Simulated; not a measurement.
# Bands by layer and vacuum level of the (100) face of wurtzite AlN (8-atom slab), part 2 of 3

How far below the vacuum do the levels of the (100) face of wurtzite AlN (8-atom slab) lie, and where along the normal do they sit?

DFT, PBEsol, plane-wave PAW, scalar-relativistic; PAW set soft_1.

So far: The starting structure; Relaxation.

### 2. Relaxation (continued)

Relaxation path:

```
step  energy less that of the first step (eV)  largest force component (eV/Å)
   1                                   0.0000                          2.1009
   2                                  -0.7316                          1.3819
   3                                  -1.0742                          1.0532
   4                                  -1.1452                          0.1803
   5                                  -1.1494                          0.1015
   6                                  -1.1535                          0.0109
```

Forces are held to the 4 operations that the run works with; a distortion that breaks them can't arise in this run.

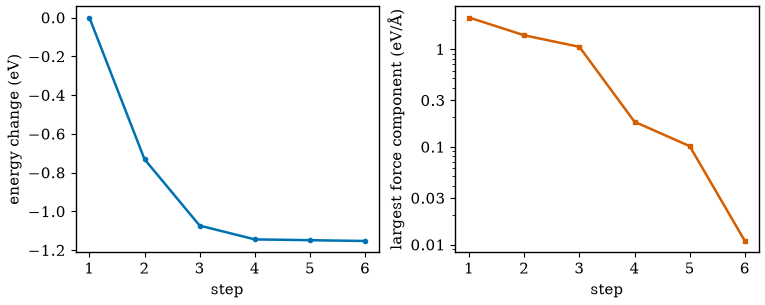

Energy and largest force along the relaxation.

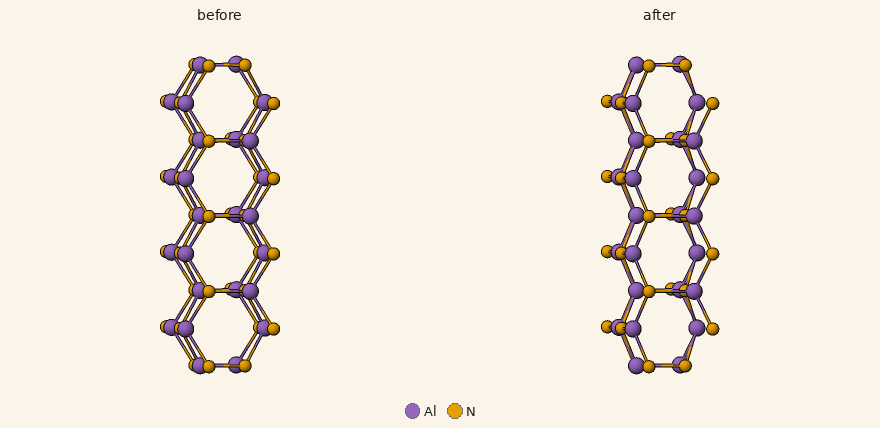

The structure before and after the relaxation, drawn at the same scale.

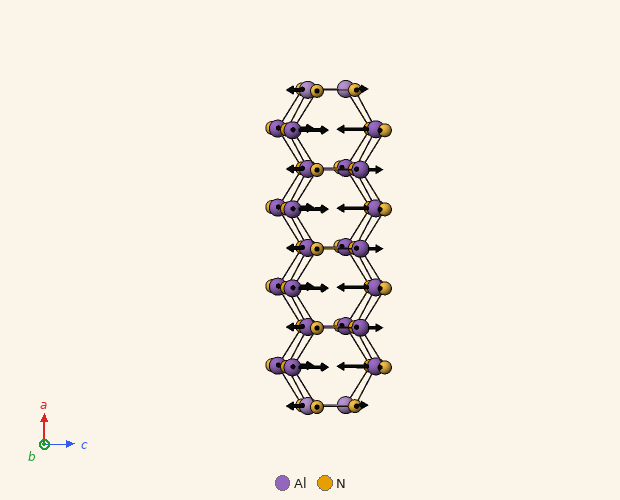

Displacements in the relaxation, exaggerated; the longest in the cell stands for 0.34 Å. 3×1×1 cells are drawn. Some periodic images of atoms are drawn too.

The atoms that moved most (Å):

```
atom     dx      dy      dz  length
 Al7  0.000  -0.106   0.320   0.338
 Al1  0.000  -0.106  -0.320   0.338
 Al5  0.000   0.025  -0.158   0.160
 Al3  0.000   0.025   0.158   0.160
  N2  0.000   0.036  -0.040   0.054
  N8  0.000   0.036   0.040   0.054
  N4  0.000   0.045   0.005   0.045
  N6  0.000   0.045  -0.005   0.045
```

A gap read on the k-mesh alone can miss the band edges.

Numbers from this step:

```yaml
free_energy: -3619.6509 eV
fermi_energy: -0.2296 eV
symmetry_operations: 4
gap_on_the_k_mesh: 2.614 eV
ionisation_potential_upper_face: 5.789 eV
upper_vacuum_level_less_the_lowest_empty_level_kohn_sham_affinity: 3.176 eV
ionisation_potential_lower_face: 5.789 eV
```

The relaxation ends 144 meV an atom lower, with a largest force component of 0.011 eV/Å.

### 3. Layer-resolved bands, DOS and potential

This is the main run. States are solved along the surface zone's path and weighed by where they lie along the normal, since photoemission sees the top layers.

input.yaml reads:

```yaml
crystal:
  lattice:
    - [3.113, 0.0, 0.0]
    - [0.0, 4.981, 0.0]
    - [0.0, 0.0, 16.594582776]
  atoms:
    - { symbol: Al, position: [1.0, 0.4786327791, 0.5889943427] }
    - { symbol: "N", position: [1.0, 0.1272634117, 0.6059054128] }
    - { symbol: Al, position: [0.5, 0.0050299498, 0.5636989767] }
    - { symbol: "N", position: [0.5, 0.6290738595, 0.5544332401] }
    - { symbol: Al, position: [0.5, 0.5050299498, 0.4363010233] }
    - { symbol: "N", position: [0.5, 0.1290738595, 0.4455667599] }
    - { symbol: Al, position: [1.0, -0.0213672209, 0.4110056573] }
    - { symbol: "N", position: [1.0, 0.6272634117, 0.3940945872] }
kpoints:
  mp_grid: { grid: [8, 6, 1] }
scf:
  occupations: { method: fermi_dirac, width: 0.02 }
  n_extra_bands: 8
hamiltonian:
  xc: pbesol
  pseudopotentials: { kind: paw, paw: { folder: soft_1 }, xc_functional: pbe }
output:
  forces: true
  write_potential: true
  volumetric_format: []
  dos:
    projected: true
    de: 0.05
    e_range: [-30, 12]
    method: { smearing: { sigma: 0.12, scheme: gaussian } }
  eigenstates:
    kpoints:
      - [0.5, 0.0, 0.0]
      - [0.46428571, 0.0, 0.0]
      - [0.42857143, 0.0, 0.0]
      - [0.39285714, 0.0, 0.0]
      - [0.35714286, 0.0, 0.0]
      - [0.32142857, 0.0, 0.0]
      # [... 40 more points ...]
      - [0.5, 0.1, 0.0]
      - [0.5, 0.05, 0.0]
    e_range: [-8.0, 6.0]
    unfold:
      supercell_matrix: [[1, 0, 0], [0, 1, 0], [0, 0, 1]]
      layers: { axis: 3, edges: [0.165887, 0.458075, 0.541925, 0.56398, 0.846947] }
```

Run with:

```console
> dft run input.yaml --threads 4 --pin off --max-ram 11264MiB --backend cpu --events-out ev --progress --plain --runs-dir out
```

Numbers of over 12 decimals in the logs are rounded to 6 here.

Output:

```text
[...]
Crystal: 8 atoms, lattice volume = 257.313 Å³
Basis set: ecut = 420 eV, 5045 PW (Γ), exchange–correlation on 48×72×240 points (8 copies of the dense FFT grid, shifted against one another)
Bands: 24, of which v1, the nominal top of the filled ones, is band 16 counted from 1 (15 counted from 0)
Symmetry: 4 space group operations
[...]
k-points: 20 of 48 (time reversal used)
[...]
SCF iter   1: F=—  HF=-3631.954512 eV  |F-HF|=—  |Δ(HF+E_count)|=         —  Δρ=1.05e-1  dr2=3.84e1  ethr=3.10e-3  ⟨swp⟩=9.4  Hψ=3222  notcnv=0
[...]
SCF iter  10: F=-3619.651158 eV  HF=-3619.651158 eV  |F-HF|=1.29e-9  |Δ(HF+E_count)|=   5.68e-9  Δρ=8.80e-7  dr2=2.26e-9  ethr=3.13e-10  ⟨swp⟩=22.4  Hψ=5140  notcnv=0
SCF 1 converged in 10 iterations: F = -3619.651158 eV  dr2 = 2.26e-9
[...]
NSCF: frozen V_eff on 48 k-points
[...]
SCF converged after 10 iterations
Free energy (F): -3619.651158 eV
[...]
Internal energy: -3619.651158 eV  (E = F + TS)
E sigma→0 (E₀):  -3619.651158 eV
Fermi energy:    -0.225395 eV
[...]
--- Forces (eV/Å), atoms counted from 1 ---
  atom   1  Al     0.00000000     0.00103246    -0.00128671
  atom   2  N      0.00000000     0.00173021    -0.00019560
  atom   3  Al     0.00000000    -0.00186702    -0.00948407
  atom   4  N     -0.00000000    -0.00090300     0.01070312
  atom   5  Al     0.00000000    -0.00186702     0.00948407
  atom   6  N     -0.00000000    -0.00090300    -0.01070312
  atom   7  Al     0.00000000     0.00103246     0.00128671
  atom   8  N      0.00000000     0.00173021     0.00019560
  max |Σ_I F_I| component: 1.47e-5 eV/Å
--- Band table (eV; the first three rows and the last of 20) ---
  k-point 0: bands = [... 12 lower, -2.2782, -2.1330, -1.9952, -1.6365, 1.0630, 2.3861, 4.0209, 4.2210, ... 4 higher]
  k-point 1: bands = [... 12 lower, -2.3348, -2.2130, -2.0495, -1.6183, 1.4091, 2.4142, 3.9326, 4.1498, ... 4 higher]
  k-point 2: bands = [... 12 lower, -2.3855, -2.1851, -2.1426, -1.7137, 1.9623, 2.3879, 3.9183, 4.2525, ... 4 higher]
  k-point 19: bands = [... 12 lower, -2.9710, -2.9710, -1.7320, -1.7320, 2.7787, 2.7787, 4.4473, 4.4473, ... 4 higher]
```

Elapsed: 20 s, on 4 threads of Intel Xeon at 2.50GHz (Skylake/Cascade Lake), shared host; peak memory 0.62 GiB.

The column dr2 measures how far the density is from self-consistency, as an energy; F and HF (Harris–Foulkes) agree once it is small.

This step gave:

| Item | Value |
| --- | --- |
| free energy | -3619.6512 eV |
| Fermi energy | -0.2254 eV |
| zero of energy | valence-band maximum |
| share of occupied states in no projected shell | 0.0095 of the occupied states in the window |
| ionisation potential, upper face | 5.766 eV |
| ionisation potential, lower face | 5.766 eV |
| gap on the path | 2.590 eV |

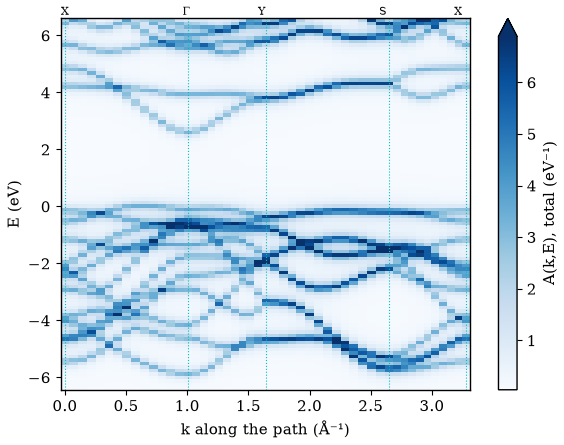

A(k,E), total over k along the path and E. Zero: valence-band maximum.

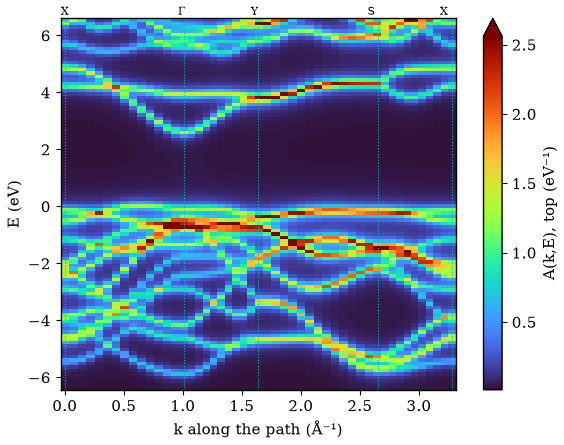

A(k,E), top over k along the path and E. Zero: valence-band maximum.

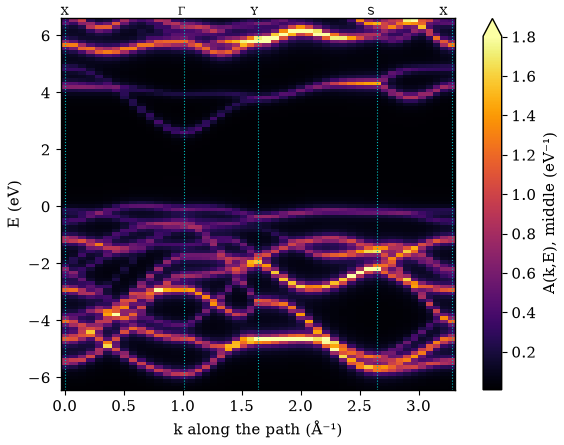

A(k,E), middle over k along the path and E. Zero: valence-band maximum.

Peaks of A(k,E) at the labelled points: for each region the eleven nearest the zero at most, each over 6 % of that point's highest, and the highest may be left out; weight and spread sum the levels within three half widths or 0.3 eV, so near peaks share levels. Peaks of the spectral function, the first 40 of 118 rows:

```
point  weight on  E (eV)  A (1/eV)  weight near the peak  rms spread of levels (eV)
    X      total   -4.63     5.125                     2                      0.055
    X      total   -4.03     4.203                     2                      0.091
    X      total   -3.87     4.155                     2                      0.091
    X      total   -2.89     3.506                     1                          0
    X      total   -2.39     4.252                     2                      0.099
    X      total   -2.21     4.661                     3                      0.159
    X      total   -2.03     4.244                     2                      0.095
    X      total   -1.15     3.406                     1                          0
    X      total   -0.53     3.504                     1                          0
    X      total   -0.15      3.46                     1                          0
    X      total    4.25     3.301                     1                          0
    X        top   -4.59     1.544                 0.571                      0.052
    X        top   -3.85     1.478                 0.569                      0.082
    X        top   -2.89     1.014                 0.283                          0
    X        top   -2.41     1.612                 0.631                      0.094
    X        top   -2.21     1.305                 1.089                      0.174
    X        top   -2.03     1.725                  0.67                      0.089
    X        top   -1.15     1.039                   0.3                          0
    X        top   -0.53     1.337                 0.383                          0
    X        top   -0.15     1.365                 0.397                          0
    X        top    4.25     1.143                 0.345                          0
    X        top    4.87      1.42                 0.432                          0
    X     middle   -5.45      1.07                 0.327                          0
    X     middle   -4.65     1.128                 0.424                      0.054
    X     middle   -4.03     1.215                  0.43                      0.073
    X     middle   -2.89     1.252                 0.382                          0
    X     middle   -2.21     0.709                 0.286                      0.108
    X     middle   -1.15     1.109                 0.341                          0
    X     middle   -0.53     0.388                 0.106                          0
    X     middle   -0.15     0.298                 0.081                          0
    X     middle    4.25     0.765                 0.235                          0
    X     middle    4.87     0.354                 0.098                          0
    X     middle    5.69     1.315                 0.408                          0
    Γ      total   -4.61     3.382                     1                          0
    Γ      total   -4.15     3.391                     1                          0
    Γ      total   -2.89     3.388                     1                          0
    Γ      total   -2.41      3.47                     1                          0
    Γ      total   -1.75     3.591                     1                          0
    Γ      total   -1.35     3.695                     1                          0
    Γ      total   -0.71     7.848                     4                      0.121
```

The DOS has structure finer than the step of the table below, so its rows give means over 2 eV, whole bins alone (the curve runs from -16.8 to 6.85 eV). Peaks (eV: height): total -12.2: 8.53, -1.2: 7.82, -0.1: 9.07, 4.1: 6.70; N 2p -2.8: 4.12, -1.7: 4.46, -1.2: 6.59, -0.1: 7.91; Al 3p -12.2: 2.21, 4.1: 3.99, 6.0: 2.42, 6.4: 2.21; N 2s -13.8: 2.39, -12.2: 5.82, 6.0: 0.767; Al 3s -13.8: 0.484, -5.3: 0.667, -4.9: 0.686, 4.0: 0.859.

DOS against E, zero at the valence-band maximum; means over each step; values in states/eV/cell:

```
E (eV)   total     N 2p   Al 3p    N 2s   Al 3s
   -14    1.96   0.0184   0.515    1.18   0.242
   -12    2.00   0.0324   0.504    1.33   0.129
   -10       0        0       0       0       0
    -8       0        0       0       0       0
    -6    1.16    0.735   0.187  0.0374   0.191
    -4    3.30     2.21   0.531   0.155   0.374
    -2    4.78     3.84   0.661  0.0619   0.155
     0    2.77     2.39   0.253  0.0448  0.0206
     2  0.0607  0.00465  0.0148  0.0129  0.0240
     4    1.93    0.287    1.14   0.124   0.281
```

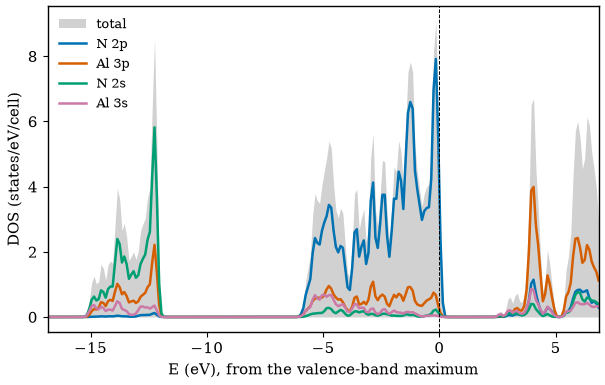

DOS, plotted against E.

Sums over each group's atoms; a table of it gives point samples, which can step over narrow peaks. The DOS of the group by E, zero at the valence-band maximum; 7 of 16 lines; values in states/eV:

```
E (eV)  layer 2: N 2p  layer 3: N 2p  layer 1: N 2p  other layers: N 2p  layer 1: N 2s  other layers: N 2s  layer 2: Al 3p
   -16              0              0              0                   0              0                   0               0
   -14        0.00486        0.00486        0.00655             0.00655         0.0413              0.0413           0.152
   -12         8.8e-4         8.8e-4        0.00389             0.00389          0.243               0.243          0.0697
   -10              0              0              0                   0              0                   0               0
    -8              0              0              0                   0              0                   0               0
    -6         0.0190         0.0190        0.00671             0.00671         2.7e-4              2.7e-4         0.00618
    -4          0.403          0.403          0.204               0.204         0.0136              0.0136          0.0776
    -2          0.600          0.600          0.967               0.967        0.00641             0.00641           0.181
     0          0.413          0.413           1.54                1.54         0.0293              0.0293          0.0394
     2              0              0              0                   0              0                   0               0
     4          0.307          0.307          0.234               0.234          0.109               0.109           0.264
     6          0.161          0.161          0.256               0.256         0.0840              0.0840           0.524
```

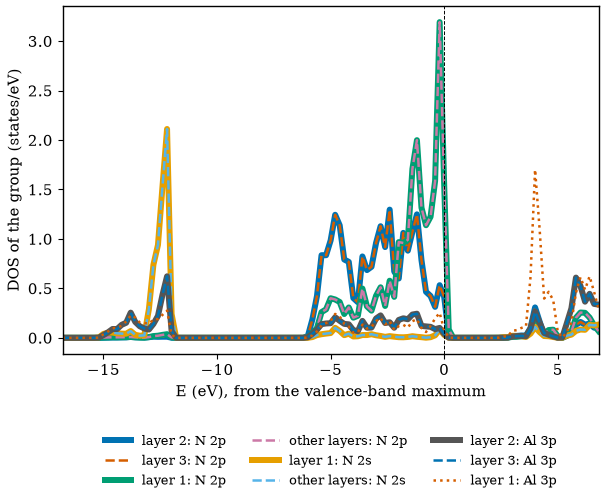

DOS of the group, plotted against E.

This run's widths, added to any smearing of the DOS itself: Gaussian 0.45 eV, Lorentzian 0.2 eV plus 0.08 an eV of depth. Intensity against binding energy, zero at the valence-band maximum; values in % of the maximum within 13 eV:

```
binding energy (eV)  21.2 eV  40.8 eV  1486.7 eV  9251.7 eV
                 -1     3.97     4.06       1.20       1.09
                  0     71.5     72.6       12.4       8.16
                  1     91.8     91.9       14.7       10.7
                  2     69.1     69.1       16.4       15.5
                  3     53.6     54.0       20.1       21.5
                  4     39.5     40.6       23.9       29.1
                  5     45.1     46.3       31.0       39.8
                  6     12.1     12.6       9.45       12.1
                  7     2.83     3.20       3.62       4.12
                  8     1.37     1.86       3.56       3.78
                  9    0.839     1.60       4.89       5.03
                 10    0.576     1.97       8.50       8.59
                 11    0.423     3.89       20.6       20.6
                 12        -     13.3       76.1       75.6
                 13        -     15.6       92.2       92.9
                 14        -     11.5       70.3       72.5
                 15        -     5.43       33.5       35.7
                 16        -     2.04       12.0       12.7
```

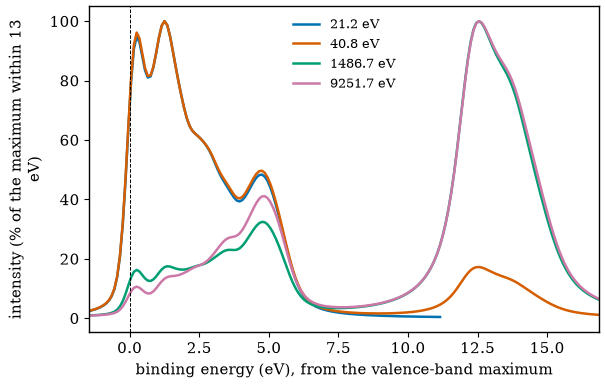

Intensity against binding energy.

Maxima picked by a test of local sharpness, so broad peaks and shoulders can be missing; peaks within 0.45 eV of a curve's cut are left out. Valence peaks, by row:

```
photon energy (eV)  binding energy (eV)  height (% of the maximum within 13 eV)  main shell  its share (%)
              21.2                4.725                                   48.39        N 2p           98.4
              21.2                1.275                                     100        N 2p           99.7
              21.2               0.2747                                   94.95        N 2p          99.84
              40.8                12.52                                   17.24        N 2s          87.36
              40.8                4.725                                    49.7        N 2p          92.42
              40.8                1.275                                     100        N 2p          98.14
              40.8               0.2747                                   96.31        N 2p          98.05
              1487                12.52                                     100        N 2s          92.26
              1487                4.775                                   32.46       Al 3s          53.53
              1487                1.375                                    17.5        N 2p          37.47
              1487               0.2247                                   16.24        N 2s          42.63
              9252                12.57                                     100        N 2s          88.83
              9252                4.825                                   41.14       Al 3s          74.51
              9252               0.2247                                   10.61        N 2s          62.89
```

From the valence-band maximum. Planar mean, electrostatic potential against z:

```
z (Å)  planar mean, electrostatic potential (eV)
    0                                       5.77
    1                                       5.77
    2                                       5.77
    3                                       5.77
    4                                       5.75
    5                                       5.50
    6                                      0.575
    7                                      -6.93
    8                                     -0.364
    9                                      -5.58
   10                                      -6.34
   11                                       4.28
   12                                       5.68
   13                                       5.76
   14                                       5.77
   15                                       5.77
   16                                       5.77
```

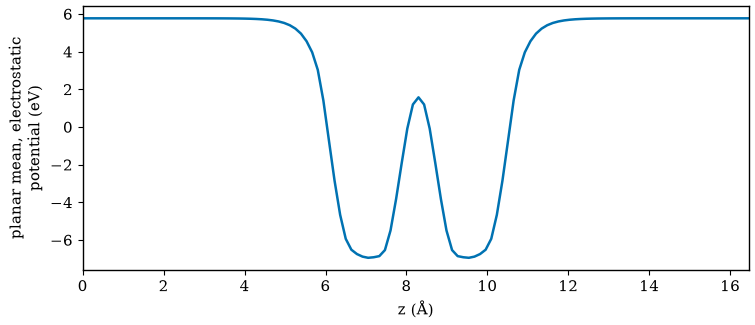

Planar mean, electrostatic potential against z.

(Continued in part 3 of 3.)

[Logs are printed without paths, hosts, clocks, repeated set-up lines and the standing remarks that a program may print on its own settings, such as how far it seeks lower states.]

[Hosts, paths, dates, database ids (printed as entryN), source tags and the programs' standing remarks are cut or masked in the printed files.]

[Maps of the electrostatic potential energy from the program leave out the sawtooth potential of an applied field or a dipole correction, so their vacuum need not be flat; work functions include it.]
